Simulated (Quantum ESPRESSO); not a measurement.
# Infrared spectrum of GaN from first principles

GaN (space group P6₃mc, No. 186); a = 3.153 Å and c = 5.141 Å. Zone-centre modes computed with LDA in Quantum ESPRESSO (a plane-wave cutoff of 680 eV and 9 × 9 × 6 k-points), at the computed lattice constants. Each line is drawn with a width of 6 cm⁻¹, chosen for the plot; the lines are those of transverse modes, and the longitudinal ones of polar modes lie higher.

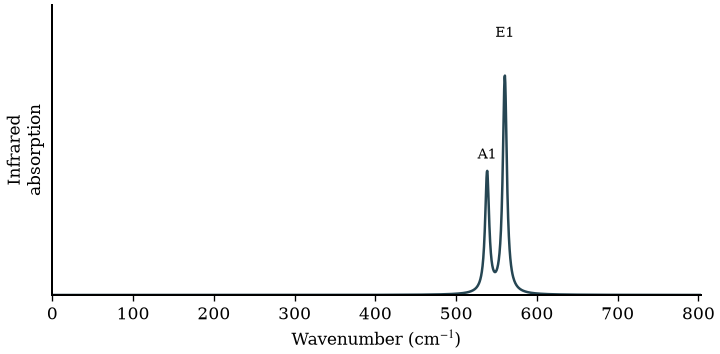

The primitive cell has four atoms, so there are 9 optical modes at the zone centre; they fall on six frequencies. In the infrared spectrum the E1 mode at 560.2 cm⁻¹ is the strongest.

| frequency (cm⁻¹) | modes | infrared (strongest = 100) |
| --- | --- | --- |
| 139.7 | 2 | 0 |
| 336.5 | 1 | 0 |
| 538.3 | 1 | 55 |
| 560.2 | 2 | 100 |
| 569.7 | 2 | 0 |
| 698.7 | 1 | 0 |

Wall times in the study that this comes from, which may hold more runs than are used here (LDA, GaN, 4 atoms, k-mesh 9×9×6, cutoff 50 Ry), on shared hosts:

| program | run | hardware | wall time |
| --- | --- | --- | --- |
| Quantum ESPRESSO's pw.x | SCF | 4 MPI ranks of Arm Neoverse V1 | 17 s |
| Quantum ESPRESSO's ph.x | phonons by linear response | 4 MPI ranks of Arm Neoverse V1 | 7.8 min |
| Quantum ESPRESSO's dynmat.x | zone-centre modes, IR and Raman | 1 thread of Arm Neoverse V1 | 0.46 s |

Each time is that of one step. Some steps read the files of earlier runs, which need not all be listed here.

[This study's Quantum ESPRESSO runs used version 7.5.]
